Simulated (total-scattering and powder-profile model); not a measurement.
# When intensities mislead: texture in CsO₂

CsO₂, tetragonal, space group I4/mmm (No. 139); a = 4.477 Å and c = 7.350 Å. The lines were simulated for Cu Kα₁ radiation, once for crystallites that point in all directions alike and once for a sample with a preferred orientation. Lines that stand closer than their width are drawn as one, and each pattern is scaled to its own strongest.

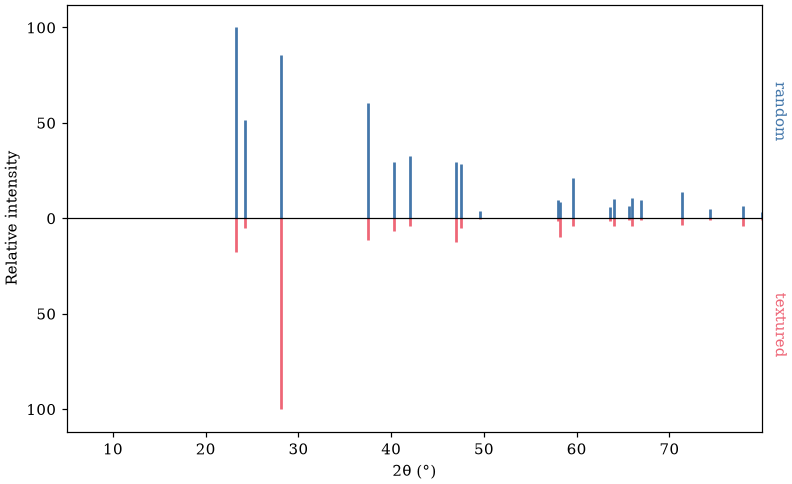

(101) at 23.2° changes most, from 100 % to 18 % of the strongest peak. The texture follows the March–Dollase function with parameter 0.5, under 1: crystallites lie mostly with (110) planes parallel to the sample's surface, as plates do, and reflections of planes near to them gain. All lines stay in place. Only the intensities mislead, for instance when they are used to find atomic positions or phase fractions.
